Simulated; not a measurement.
# ZnSe: gap against strain, [111]

Stilleite (ZnSe) (space group F4̄3m, No. 216), a = 5.729 Å. The plane perpendicular to [111] was stretched or squeezed and the cell left free along [111], as in a thin film on a substrate; bands by Quantum ESPRESSO with PBE. The gap is that between the band edges, searched over the whole zone.

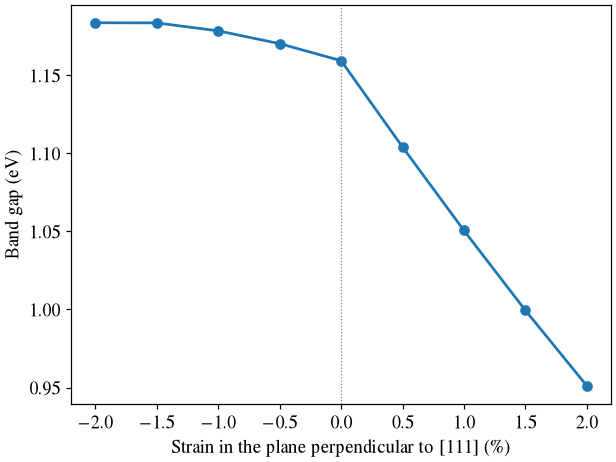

The gap is 1.16 eV without strain. At 0.5 % of compression it widens by 11 meV, at 0.5 % of stretching it narrows by 55 meV. The two slopes differ since strain splits band edges that are degenerate in the cubic crystal. Gaps from PBE tend to fall short of measured ones. The runs have no spin–orbit coupling.

Values given without a source come from calculations.

Measured cost of this study's runs, whether or not they are used above (Quantum ESPRESSO's pw.x, PBE, ZnSe, 2 atoms, cutoff 86 Ry), all on 4 MPI ranks of Arm Neoverse V2, shared host:

| run | k-mesh | dense mesh | runs | wall time |
| --- | --- | --- | --- | --- |
| SCF | 6×6×6 | – | 3 | 5.4 to 7 s each |
| cell relaxation | 6×6×6 | – | 1 | 31 s |
| states at fixed density | 14×14×14 | 14×14×14 | 1 | 19 s |
| bands at fixed density | – | – | 18 | 10 to 23 s each |
| relaxation of atoms | 6×6×6 | – | 17 | 38 to 51 s each |
| states at fixed density | 12×12×12 | 12×12×12 | 8 | 35 to 37 s each |

Each time is that of one step. Some steps read the files of earlier runs, which need not all be listed here.

[This study's Quantum ESPRESSO runs used version 7.5.]
